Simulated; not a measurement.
# Ga2Cu: structure types compared

2 trial structures of Ga2Cu are relaxed, then compared.

Program: an electronic-structure code. Level of theory: DFT PBE, scalar-relativistic, plane waves, PAW. These are calculated values, not measurements.

## 1. Starting point

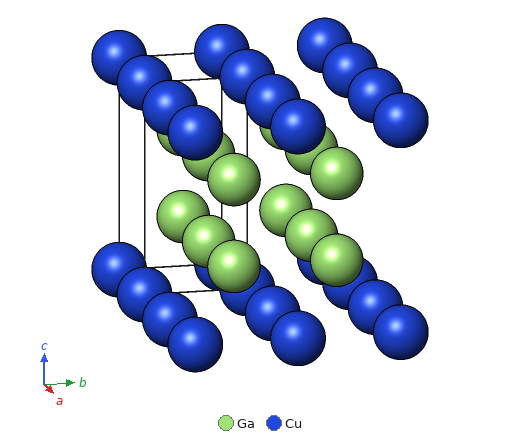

The starting structure, seen slightly off an axis (gallium green, copper blue). 3×2×1 cells are drawn. Atoms on the faces are drawn again on the opposite ones.

As a file:

```cif
data_structure
_symmetry_space_group_name_H-M 'P 1'
_symmetry_Int_Tables_number 1
_cell_length_a 2.8300
_cell_length_b 2.8300
_cell_length_c 5.8390
_cell_angle_alpha 90.000
_cell_angle_beta 90.000
_cell_angle_gamma 90.000
_cell_volume 46.76
loop_
_atom_site_label
_atom_site_type_symbol
_atom_site_fract_x
_atom_site_fract_y
_atom_site_fract_z
_atom_site_occupancy
Ga1 Ga 0.50000 0.50000 0.29500 1
Ga2 Ga 0.50000 0.50000 0.70500 1
Cu1 Cu 0.00000 0.00000 0.00000 1
```

This is candidate A: structure reported for this formula (P4/mmm, No. 123).

## 2. A first look at the start (candidate A)

Contents of input.yaml:

```yaml
crystal:
  lattice:
    - [2.83, 0.0, 0.0]
    - [0.0, 2.83, 0.0]
    - [0.0, 0.0, 5.839]
  atoms:
    - { symbol: Ga, position: [0.5, 0.5, 0.295] }
    - { symbol: Ga, position: [0.5, 0.5, 0.705] }
    - { symbol: Cu, position: [0.0, 0.0, 0.0] }
basis:
  ecutwfc: 420
kpoints:
  mp_grid: { grid: [6, 6, 4] }
hamiltonian:
  xc: pbe
scf:
  occupations: { method: gaussian, width: 0.1 }
  lower_state_search: "off"
output:
  forces: true
  stress: true
  eigenvalues: true
```

On the command line:

```sh
$ dft run input.yaml --threads 1 --pin off --max-ram 2560MiB --backend cpu --events-out ev --progress --plain --runs-dir out
```

The program printed, shortened:

```text
[...]
SCF converged after 7 iterations
Free energy (F): -14191.343475 eV
[...]
E sigma→0 (E₀):  -14191.339598 eV
Entropy (-TS):   -0.007753 eV (-2.584 meV/atom)
Fermi energy:    12.147818 eV
[...]
--- Forces (eV/Å), atoms counted from 1 ---
  atom   1  Ga     0.00000000     0.00000000    -0.92901062
  atom   2  Ga     0.00000000     0.00000000     0.92901062
  atom   3  Cu    -0.00000000    -0.00000000     0.00000000
[...]
--- Stress (GPa, compression-positive) ---
       -0.521975       0.000000       0.000000
        0.000000      -0.521975       0.000000
        0.000000       0.000000       3.776154
  P = ⅓ Tr σ = 0.9107 GPa (9.107 kbar)
--- Band table (eV; the first three rows and the last of 30) ---
  k-point 0: bands = ["-100.9361", "-58.3336", "-58.2857", "-58.2857", "-2.9941", "-2.9024", "-2.8453", "-2.6575", "-2.6575", "-2.5426", "-2.5107", "-2.4866", "-2.4514", "-2.4514", "0.9988", "4.8980", "6.1282", "8.2760", "9.0569", "9.1018", "9.1018", "9.4314", "18.6113", "18.9019", [...]
[...]
```

It took 2.6 s on 1 thread of Arm Neoverse V1, shared host; peak memory 0.33 GiB.

The probe gives pressure 0.9 GPa, largest force 0.93 eV/Å, gap on this mesh none (metal). With stress or forces this large, a rough relaxation on a coarse mesh goes ahead of the careful one.

## 3. A loose first relaxation (candidate A)

Edit input.yaml of step 2 so:

```diff
@@ -22 +22,6 @@
   eigenvalues: true
+relax:
+  adjacent_minimum: "off"
+  f_tol: 0.04
+  max_steps: 70
+  cell: { stress_tol: 0.4 }
```

On the command line:

```sh
$ dft run input.yaml --threads 1 --pin off --max-ram 2560MiB --backend cpu --events-out ev --progress --plain --runs-dir out
```

The program printed:

```text
Warning: RAYON_NUM_THREADS=1 ignored (pool sized by the plan → 1); use --threads N
Engine: dft, aarch64-unknown-linux-gnu
Pseudopotentials: kind: paw
Pseudopotential: Ga, paw, valence charge 13, recommended cutoff 420 eV (normal), Ga.paw
Pseudopotential: Cu, paw, valence charge 19, recommended cutoff 420 eV (normal), Cu.paw
Functional definition: PBE
  parameter kappa = 0.804
  parameter beta = 0.06672455060314922
  exchange = pbe_x(kappa = kappa, mu = beta*pi^2/3)
  correlation = pbe_c(beta = beta)
Crystal: 3 atoms, lattice volume = 46.764 Å³
Basis set: ecut = 420 eV, 927 PW (Γ), exchange–correlation on 40×40×80 points (8 copies of the dense FFT grid, shifted against one another)
Bands: 27, of which v1, the nominal top of the filled ones, is band 23 counted from 1 (22 counted from 0)
Symmetry: 16 space group operations
Space group: P4/mmm (ITA 123), of the structure as read, at distance tolerance 3.6e-5 Å
k-points: 30 of 144
Non-local potential: Ga, projectors of the file, l = 0: 2, l = 1: 2, l = 2: 3, l = 3: 1
Non-local potential: Cu, projectors of the file, l = 0: 3, l = 1: 2, l = 2: 3, l = 3: 1
PAW form: soft (Blöchl's): semilocal exchange-correlation on the pseudo side does not see the compensation charge
PAW one-centre angular grid: Ga, 590 points (default); XC on 64 Gauss nodes
PAW one-centre angular grid: Cu, 590 points (default); XC on 64 Gauss nodes
Initial density: superposition of atomic densities (neutral atoms: chi_scale 0, normalization atom), corrected by the library's trained network
Initial wavefunctions: pseudopotential atomic-orbital guess
Functional: x = pbe(κ = 0.804, μ = 0.2195149727645171), c = pbe(β = 0.06672455060314922)
SCF iter   1: F=—  HF=-14191.344192 eV  |F-HF|=—  |Δ(HF+E_count)|=         —  Δρ=2.46e-3  dr2=3.60e-3  ethr=1.77e-3  ⟨swp⟩=5.1  Hψ=2922  notcnv=0
preconditioner: auto → Kerker (q_TF=auto, 2.711 Å⁻¹)  [metal: Δε(μ)=0.089 eV  Ē_g=14.342 eV  σ=0.100 eV  W_gap=0.46  n_scr=16 (ndim 8)  ℏωp=33.0 eV  f_vac=0.005  D(μ)=1.54/eV (n_scr^D=8)]
SCF iter   2: F=—  HF=-14191.343723 eV  |F-HF|=—  |Δ(HF+E_count)|=   4.69e-4  Δρ=1.62e-3  dr2=1.91e-3  ethr=8.01e-6  ⟨swp⟩=2.0  Hψ=1465  notcnv=0
SCF iter   3: F=—  HF=-14191.343536 eV  |F-HF|=—  |Δ(HF+E_count)|=   1.87e-4  Δρ=5.23e-4  dr2=3.47e-4  ethr=4.25e-6  ⟨swp⟩=2.3  Hψ=1276  notcnv=0  defer=1
SCF iter   4: F=—  HF=-14191.343503 eV  |F-HF|=—  |Δ(HF+E_count)|=   3.32e-5  Δρ=2.76e-4  dr2=1.05e-4  ethr=7.72e-7  ⟨swp⟩=2.0  Hψ=1249  notcnv=0  defer=2
SCF iter   5: F=—  HF=-14191.343483 eV  |F-HF|=—  |Δ(HF+E_count)|=   1.99e-5  Δρ=1.09e-4  dr2=1.10e-5  ethr=2.34e-7  ⟨swp⟩=2.0  Hψ=1306  notcnv=0  defer=2
SCF iter   6: F=—  HF=-14191.343475 eV  |F-HF|=—  |Δ(HF+E_count)|=   7.99e-6  Δρ=3.64e-5  dr2=6.72e-7  ethr=2.44e-8  ⟨swp⟩=2.0  Hψ=1315  notcnv=0  defer=2
SCF iter   7: F=-14191.343475 eV  HF=-14191.343475 eV  |F-HF|=6.04e-9  |Δ(HF+E_count)|=   5.53e-8  Δρ=7.94e-6  dr2=2.69e-8  ethr=2.22e-10  ⟨swp⟩=4.6  Hψ=3495  notcnv=0
SCF 1 converged in 7 iterations: F = -14191.343475 eV  dr2 = 2.69e-8
relax step   1: F+E_penalty+E_count = -14191.34347491 eV  Δ(F+E_penalty+E_count) = +0.000e0 eV  max|allowed force component| = 9.290e-1 eV/Å  Δτ_max = 0.0000 Å  P = +0.911 GPa  Ω = 46.764 Å³  (7 SCF iters, dr2 threshold 1.00e-7 eV, accepted)
Crystal: 3 atoms, lattice volume = 47.131 Å³
Initial density: handed on by an earlier stage of this run
Initial wavefunctions: those handed on with the density
iter 1 solved again at ethr=1.90e-5 eV; its pass at ethr=3.10e-3 eV (dr2=8.55e-3 eV) is discarded
SCF iter   1: F=—  HF=-14191.393094 eV  |F-HF|=—  |Δ(HF+E_count)|=         —  Δρ=4.38e-3  dr2=8.90e-3  ethr=1.90e-5  ⟨swp⟩=1.8  Hψ=3583  notcnv=0
preconditioner: auto → Kerker (q_TF=auto, 2.707 Å⁻¹)  [metal: Δε(μ)=0.130 eV  Ē_g=14.331 eV  σ=0.100 eV  W_gap=0.48  n_scr=16 (ndim 8)  ℏωp=32.9 eV  f_vac=0.005  D(μ)=1.48/eV (n_scr^D=8)]
SCF iter   2: F=—  HF=-14191.392352 eV  |F-HF|=—  |Δ(HF+E_count)|=   7.42e-4  Δρ=2.37e-3  dr2=3.77e-3  ethr=1.90e-5  ⟨swp⟩=1.0  Hψ=810  notcnv=0
SCF iter   3: F=—  HF=-14191.391892 eV  |F-HF|=—  |Δ(HF+E_count)|=   4.61e-4  Δρ=9.98e-4  dr2=7.29e-4  ethr=8.37e-6  ⟨swp⟩=2.5  Hψ=1276  notcnv=0
SCF iter   4: F=—  HF=-14191.391782 eV  |F-HF|=—  |Δ(HF+E_count)|=   1.10e-4  Δρ=4.17e-4  dr2=9.98e-5  ethr=1.62e-6  ⟨swp⟩=2.0  Hψ=976  notcnv=0
SCF iter   5: F=—  HF=-14191.391742 eV  |F-HF|=—  |Δ(HF+E_count)|=   3.95e-5  Δρ=7.03e-5  dr2=6.45e-6  ethr=2.22e-7  ⟨swp⟩=2.0  Hψ=1021  notcnv=0
SCF iter   6: F=—  HF=-14191.391743 eV  |F-HF|=—  |Δ(HF+E_count)|=   1.12e-7  Δρ=4.46e-5  dr2=1.10e-6  ethr=1.43e-8  ⟨swp⟩=2.0  Hψ=1307  notcnv=0
SCF iter   7: F=—  HF=-14191.391742 eV  |F-HF|=—  |Δ(HF+E_count)|=   4.19e-7  Δρ=2.76e-5  dr2=3.90e-7  ethr=6.67e-10  ⟨swp⟩=5.7  Hψ=3548  notcnv=0
SCF iter   8: F=-14191.391742 eV  HF=-14191.391742 eV  |F-HF|=7.58e-8  |Δ(HF+E_count)|=   1.40e-7  Δρ=1.19e-5  dr2=9.54e-8  ethr=6.67e-10  ⟨swp⟩=4.5  Hψ=3037  notcnv=0
SCF 2 converged in 8 iterations: F = -14191.391742 eV  dr2 = 9.54e-8
relax step   2: F+E_penalty+E_count = -14191.39174195 eV  Δ(F+E_penalty+E_count) = -4.827e-2 eV  max|allowed force component| = 3.256e-1 eV/Å  Δτ_max = 0.0399 Å  P = +0.317 GPa  Ω = 47.131 Å³  energy of the carried Pulay correction = -1.579e-4 eV  (8 SCF iters, dr2 threshold 3.00e-7 eV, accepted)
Crystal: 3 atoms, lattice volume = 47.616 Å³
iter 1 solved again at ethr=2.68e-5 eV; its pass at ethr=3.10e-3 eV (dr2=1.20e-2 eV) is discarded
SCF iter   1: F=—  HF=-14191.409580 eV  |F-HF|=—  |Δ(HF+E_count)|=         —  Δρ=4.42e-3  dr2=1.21e-2  ethr=2.68e-5  ⟨swp⟩=1.8  Hψ=4093  notcnv=0
preconditioner: auto → Kerker (q_TF=auto, 2.703 Å⁻¹)  [metal: Δε(μ)=0.036 eV  Ē_g=14.333 eV  σ=0.100 eV  W_gap=0.20  n_scr=16 (ndim 8)  ℏωp=32.7 eV  f_vac=0.009  D(μ)=2.34/eV (n_scr^D=16)]
SCF iter   2: F=—  HF=-14191.408553 eV  |F-HF|=—  |Δ(HF+E_count)|=   1.03e-3  Δρ=2.43e-3  dr2=5.43e-3  ethr=2.68e-5  ⟨swp⟩=1.0  Hψ=810  notcnv=0
SCF iter   3: F=—  HF=-14191.407891 eV  |F-HF|=—  |Δ(HF+E_count)|=   6.62e-4  Δρ=1.29e-3  dr2=1.17e-3  ethr=1.21e-5  ⟨swp⟩=2.9  Hψ=1385  notcnv=0
SCF iter   4: F=—  HF=-14191.407623 eV  |F-HF|=—  |Δ(HF+E_count)|=   2.68e-4  Δρ=5.29e-4  dr2=1.36e-4  ethr=2.60e-6  ⟨swp⟩=2.0  Hψ=1335  notcnv=0
SCF iter   5: F=—  HF=-14191.407588 eV  |F-HF|=—  |Δ(HF+E_count)|=   3.50e-5  Δρ=1.51e-4  dr2=1.22e-5  ethr=3.02e-7  ⟨swp⟩=2.0  Hψ=1010  notcnv=0
SCF iter   6: F=—  HF=-14191.407589 eV  |F-HF|=—  |Δ(HF+E_count)|=   1.46e-6  Δρ=8.13e-5  dr2=3.06e-6  ethr=2.70e-8  ⟨swp⟩=2.0  Hψ=1365  notcnv=0
SCF iter   7: F=—  HF=-14191.407589 eV  |F-HF|=—  |Δ(HF+E_count)|=   2.09e-7  Δρ=4.22e-5  dr2=9.71e-7  ethr=6.81e-9  ⟨swp⟩=2.0  Hψ=1364  notcnv=0
SCF iter   8: F=-14191.407589 eV  HF=-14191.407589 eV  |F-HF|=2.38e-8  |Δ(HF+E_count)|=   1.33e-7  Δρ=1.58e-5  dr2=1.68e-7  ethr=6.67e-10  ⟨swp⟩=3.1  Hψ=3434  notcnv=0
SCF 3 converged in 8 iterations: F = -14191.407589 eV  dr2 = 1.68e-7
relax step   3: F+E_penalty+E_count = -14191.40758860 eV  Δ(F+E_penalty+E_count) = -1.585e-2 eV  max|allowed force component| = 4.235e-2 eV/Å  Δτ_max = 0.0386 Å  P = +0.266 GPa  Ω = 47.616 Å³  energy of the carried Pulay correction = -3.650e-4 eV  (8 SCF iters, dr2 threshold 3.00e-7 eV, accepted)
[... 12 lines left out ...]
relax step   4: F+E_penalty+E_count = -14191.41001758 eV  Δ(F+E_penalty+E_count) = -2.429e-3 eV  max|allowed force component| = 4.703e-2 eV/Å  Δτ_max = 0.0112 Å  P = +0.052 GPa  Ω = 47.951 Å³  energy of the carried Pulay correction = -5.068e-4 eV  (8 SCF iters, dr2 threshold 1.12e-7 eV, accepted)
[... 12 lines left out ...]
relax step   5: F+E_penalty+E_count = -14191.42139001 eV  Δ(F+E_penalty+E_count) = -1.137e-2 eV  max|allowed force component| = 8.005e-2 eV/Å  Δτ_max = 0.0286 Å  P = -0.319 GPa  Ω = 48.613 Å³  energy of the carried Pulay correction = -7.844e-4 eV  (7 SCF iters, dr2 threshold 3.00e-7 eV, accepted)
[... 11 lines left out ...]
relax step   6: F+E_penalty+E_count = -14191.41838315 eV  Δ(F+E_penalty+E_count) = +3.007e-3 eV  max|allowed force component| = 7.493e-2 eV/Å  Δτ_max = 0.0093 Å  P = +0.184 GPa  Ω = 48.568 Å³  energy of the carried Pulay correction = -7.653e-4 eV  (6 SCF iters, dr2 threshold 3.00e-7 eV, rejected (line search))
[... 11 lines left out ...]
relax step   7: F+E_penalty+E_count = -14191.42303568 eV  Δ(F+E_penalty+E_count) = -1.646e-3 eV  max|allowed force component| = 2.563e-2 eV/Å  Δτ_max = 0.0064 Å  P = +0.147 GPa  Ω = 48.339 Å³  energy of the carried Pulay correction = -6.698e-4 eV  (7 SCF iters, accepted)
Initial wavefunctions: pseudopotential atomic-orbital guess (no wavefunctions were taken with the density)
iter 1 solved again at ethr=3.45e-8 eV; its pass at ethr=3.10e-3 eV (dr2=1.55e-5 eV) is discarded
SCF iter   1: F=—  HF=-14191.420444 eV  |F-HF|=—  |Δ(HF+E_count)|=         —  Δρ=1.18e-3  dr2=1.54e-5  ethr=3.45e-8  ⟨swp⟩=3.1  Hψ=5384  notcnv=0
preconditioner: auto → LDOS  [insulator: Δε(μ)=0.186 eV  Ē_g=14.260 eV  σ=0.100 eV  W_gap=0.80  n_scr=16 (ndim 8)  ℏωp=32.5 eV  f_vac=0.013  D(μ)=0.95/eV (n_scr^D=2)  ε∞_Penn≈6.2  β→1.0]
SCF iter   2: F=—  HF=-14191.423824 eV  |F-HF|=—  |Δ(HF+E_count)|=   3.38e-3  Δρ=1.15e-4  dr2=5.89e-6  ethr=3.43e-8  ⟨swp⟩=2.0  Hψ=1048  notcnv=0
SCF iter   3: F=—  HF=-14191.423803 eV  |F-HF|=—  |Δ(HF+E_count)|=   2.09e-5  Δρ=1.53e-4  dr2=6.42e-6  ethr=1.31e-8  ⟨swp⟩=2.0  Hψ=1483  notcnv=0
SCF iter   4: F=—  HF=-14191.423800 eV  |F-HF|=—  |Δ(HF+E_count)|=   2.73e-6  Δρ=1.00e-5  dr2=4.41e-8  ethr=1.31e-8  ⟨swp⟩=2.0  Hψ=1005  notcnv=0
SCF iter   5: F=—  HF=-14191.423816 eV  |F-HF|=—  |Δ(HF+E_count)|=   1.54e-5  Δρ=4.92e-6  dr2=8.39e-9  ethr=9.80e-11  ⟨swp⟩=2.0  Hψ=1363  notcnv=0
SCF iter   6: F=—  HF=-14191.423816 eV  |F-HF|=—  |Δ(HF+E_count)|=  6.98e-10  Δρ=2.13e-6  dr2=3.11e-9  ethr=4.27e-12  ⟨swp⟩=4.4  Hψ=2959  notcnv=0
SCF iter   7: F=-14191.423816 eV  HF=-14191.423816 eV  |F-HF|=3.58e-10  |Δ(HF+E_count)|=  6.73e-11  Δρ=1.24e-6  dr2=5.23e-10  ethr=4.27e-12  ⟨swp⟩=4.0  Hψ=2716  notcnv=0
SCF 8 converged in 7 iterations: F = -14191.423816 eV  dr2 = 5.23e-10
relax step   8: F+E_penalty+E_count = -14191.42381566 eV  Δ(F+E_penalty+E_count) = -7.800e-4 eV  max|allowed force component| = 2.577e-2 eV/Å  Δτ_max = 0.0000 Å  P = +0.155 GPa  Ω = 48.339 Å³  stress off target by 2.01e-1 GPa  SCF on the basis re-selected at this cell (its energy is not comparable with the rows above)  (7 SCF iters)
basis re-selected at this cell: Δ(F+E_penalty+E_count) = -7.800e-4 eV, ΔP = +0.008 GPa vs the last step (what re-selecting the basis moved, of the pressure what is left beyond the Pulay correction that the steps carried, after the strain that the cell walked since its last selection, with what the two solves' SCF thresholds leave and, on support functions, any second-order correction that the steps lacked; it is no measure of the basis error at this ecutwfc). This SCF's stress stands 2.01e-1 GPa from its target on what of the cell is left free (relax.cell.stress_tol is 4.00e-1 GPa) and its largest allowed force component is 2.58e-2 eV/Å (relax.f_tol is 4.00e-2 eV/Å): within both
SCF converged after 7 iterations
Free energy (F): -14191.423816 eV
Harris-Foulkes:  -14191.423816 eV  (|F-HF|=3.58e-10)
Internal energy: -14191.419067 eV  (E = F + TS)
E sigma→0 (E₀):  -14191.421441 eV
Entropy (-TS):   -0.004748 eV (-1.583 meV/atom)
Fermi energy:    11.544782 eV
--- Per-component energies (eV) ---
  E_band       = -488.395757
  E_kinetic    = 530.429875
  E_local      = -8854.198866  (includes V_loc(G=0)·N_el)
  E_nonlocal   = 1236.080198
  E_hartree    = 4050.085651
  E_xc         = -228.173042
  E_vxc        = -232.028942  (∫ρ·V_xc dr)
  E_paw        = -5637.302589  (= ΣΔE_a)
  E_vpaw       = -1268.848038  (= ΣTr[D̂ρ^β])
  E_aug_tail   = -0.000026  (compensation charges beyond the density's cutoff)
  E_ewald      = -5288.340269
  E_smearing   = -0.004748  (= −TS)
  E_closure    = -0.000000  (closes the sum)
  Σ components = -14191.423816   (vs F -14191.423816, Δ=0.00e0)
--- Forces (eV/Å), atoms counted from 1 ---
  atom   1  Ga     0.00000000     0.00000000    -0.02577272
  atom   2  Ga     0.00000000     0.00000000     0.02577272
  atom   3  Cu     0.00000000    -0.00000000     0.00000000
  max |Σ_I F_I| component: 3.47e-18 eV/Å
--- Stress (GPa, compression-positive) ---
        0.132151       0.000000       0.000000
        0.000000       0.132151       0.000000
        0.000000       0.000000       0.201230
  P = ⅓ Tr σ = 0.1552 GPa (1.552 kbar)
--- Band table (eV; the first three rows and the last of 30) ---
  k-point 0: bands = ["-101.5935", "-58.9904", "-58.9432", "-58.9432", "-3.3905", "-3.3163", "-3.2685", "-3.1259", "-3.1259", "-3.0179", "-3.0115", "-2.9973", "-2.9620", "-2.9620", "0.6656", "4.9601", "6.0549", "7.6941", "8.3696", "8.3696", "8.6613", "8.7444", "17.2951", "17.2951", "19.2447", "21.4942", "21.6679"]
  k-point 1: bands = ["-101.5934", "-58.9904", "-58.9432", "-58.9432", "-3.3530", "-3.3106", "-3.2743", "-3.1139", "-3.1139", "-3.0433", "-3.0156", "-2.9996", "-2.9745", "-2.9745", "0.9455", "3.4371", "7.4158", "7.6942", "8.3649", "8.3649", "8.6613", "9.4619", "16.3020", "17.6330", "17.6330", "20.4811", "20.4811"]
  k-point 2: bands = ["-101.5934", "-58.9904", "-58.9432", "-58.9432", "-3.3054", "-3.3019", "-3.2830", "-3.0991", "-3.0991", "-3.0851", "-3.0122", "-3.0030", "-2.9897", "-2.9897", "1.5391", "2.2626", "7.6944", "7.8051", "8.3603", "8.3603", "8.6613", "11.3809", "13.4967", "18.2702", "18.2702", "19.3257", "19.3257"]
  k-point 29: bands = ["-101.5924", "-58.9887", "-58.9527", "-58.9527", "-3.2467", "-3.2320", "-3.2117", "-3.2117", "-3.1811", "-3.0888", "-3.0888", "-2.9132", "-2.9114", "-2.9013", "6.2569", "7.4180", "7.4180", "8.4299", "9.0047", "9.1024", "10.3364", "10.3364", "12.1066", "12.2272", "12.2272", "14.0062", "15.0342"]
--- Relaxed structure (7 steps of the walk, 6 accepted, 1 SCFs on fresh bases) ---
  F+E_penalty+E_count = -14191.42381566 eV   max|allowed force component| = 2.577e-2 eV/Å   (the final SCF, on the basis selected at the relaxed cell)
  cell:  # Å, volume = 48.3386 Å³
    - [2.932724606569078, -3.782072192158598e-34, 0.0]
    - [-4.538486630590318e-34, 2.932724606569078, 0.0]
    - [0.0, 0.0, 5.62020233486456]
  atoms:
    - { symbol: Ga, position: [0.5, 0.5, 0.27582379978640253] }
    - { symbol: Ga, position: [0.5, 0.5, 0.7241762002135976] }
    - { symbol: Cu, position: [1.745657570691096e-35, -1.5595722458966134e-35, 0.0] }
```

It took 20 s on 1 thread of Arm Neoverse V1, shared host; peak memory 0.35 GiB.

The steps of the relaxation:

| step | energy from step 1 (eV/cell) | largest force component (eV/Å) | pressure (GPa) | volume (Å³) |
| --- | --- | --- | --- | --- |
| 1 | 0.0000 | 0.9290 | 0.91 | 46.76 |
| 2 | -0.0483 | 0.3256 | 0.32 | 47.13 |
| 3 | -0.0641 | 0.0423 | 0.27 | 47.62 |
| 4 | -0.0665 | 0.0470 | 0.05 | 47.95 |
| 5 | -0.0779 | 0.0801 | -0.32 | 48.61 |
| 6 | -0.0749 | 0.0749 | 0.18 | 48.57 |
| 7 | -0.0796 | 0.0256 | 0.15 | 48.34 |
| 8 | -0.0803 | 0.0258 | 0.16 | 48.34 |

Step 1 is the start. Step 8 repeats the geometry before it on a plane-wave basis chosen anew for that cell, so its energy need not be comparable with the rows above. Step 6 was tried and not accepted.

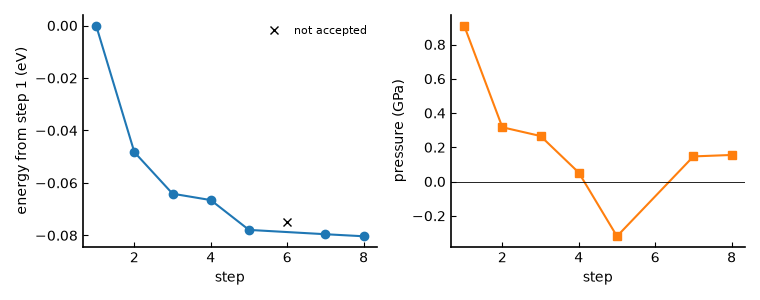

Energy and pressure along the relaxation.

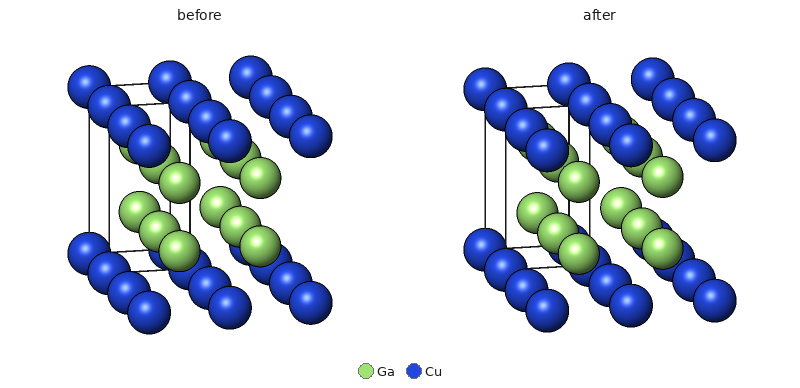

Before and after, at one scale.

|  | before | after | change |
| --- | --- | --- | --- |
| a (Å) | 2.830 | 2.933 | +3.6 % |
| b (Å) | 2.830 | 2.933 | +3.6 % |
| c (Å) | 5.839 | 5.620 | -3.7 % |
| volume (Å³/atom) | 15.59 | 16.11 | +3.4 % |
| shortest distance (Å) | 2.394 | 2.520 | +5.3 % |
| space group (0.01 Å) | P4/mmm | P4/mmm | same |

The run keeps the 16 symmetry operations of the start, so it could not have lowered the symmetry.

[end of part 1 of 4]
